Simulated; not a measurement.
Sn2BO2 (slab)

```
CELL_PARAMETERS angstrom
3.82016 0.00000 0.00000
0.00000 3.82016 0.00000
0.00000 0.00000 17.86304
ATOMIC_POSITIONS crystal
Sn 0.75000 0.25000 0.22393
O 0.25000 0.25000 0.29007
O 0.75000 0.75000 0.29007
Sn 0.25000 0.75000 0.35621
B 0.25000 0.25000 0.41551
```

A point of a scan over the structure, not its minimum; not relaxed (largest force 1.5 eV/Å); PAW files of the earlier set (soft_1); the program warned that a starting moment wasn't kept; spin-polarised.

Level of theory: DFT PBE+D3(BJ), scalar-relativistic, plane waves, PAW.

Core electrons are frozen (PAW), and the valence fields are smoothed inside the atomic spheres.

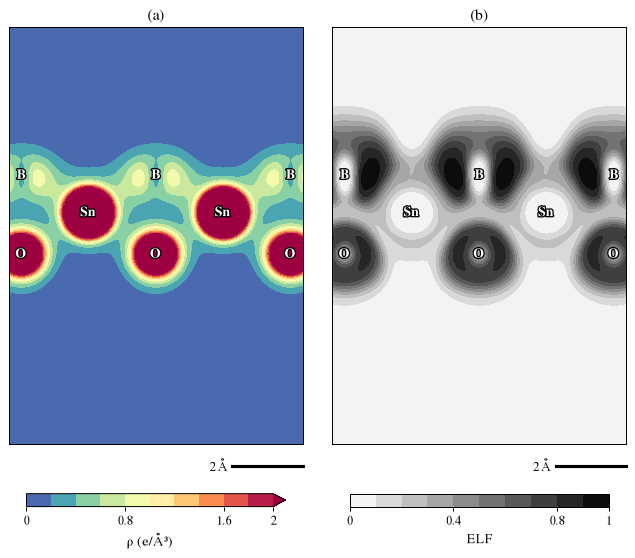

Figure 1. (a) valence pseudo-density; (b) ELF on the (100) plane of the calculation cell, a cut from vacuum to vacuum.

> What do the fields say about this system?

The plane passes through O, Sn and B nuclei.
Sn–B (2.18 Å): the density is about 0.64 e/Å³ at the midpoint; the ELF peaks at about 0.90 in the valence shell of B, 0.7 Å from its nucleus, and is about 0.55 at the midpoint.
Sn–O (2.25 Å): ρ at the midpoint is about 0.44 e/Å³; the ELF peaks at about 0.80 in the valence shell of O, 0.6 Å from its nucleus, and drops to about 0.20 between the two atoms; no localised pair shows between them.
The density dies away to nearly zero in the vacuum.

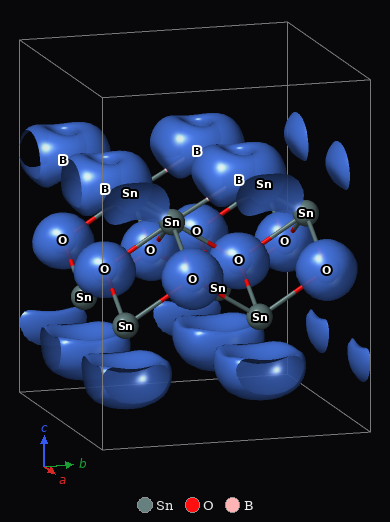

Figure 2. Isosurface of the electron localisation function at 0.7 (blue), seen slightly off an axis. Core shells and regions of very low density are left out. Sticks mark near contacts.

> Identify the bonds, lone pairs and shells in this picture.

The ELF exceeds this value in one lobe on Sn, pointing away from the bonds (lone pairs), one region wrapped around B (its valence shell) and two regions wrapped around O (the valence shell of each), counted in one cell of 5 atoms. Counts are for one cell; the picture repeats the cell along the surface.

> Metal or insulator at this level of theory?

It is metallic or semimetallic at this level of theory: no gap opens.

Timing: the PBE+D3(BJ) relaxation behind this (5 atoms in its input) took 3.5 min on one thread of Arm Neoverse V2, with a peak memory of 0.53 GiB. The command was `dft run input.yaml --threads 1 --pin off --max-ram 3072MiB --backend cpu --events-out ev --progress --plain --runs-dir out`. The host was shared, and the program was a development build.
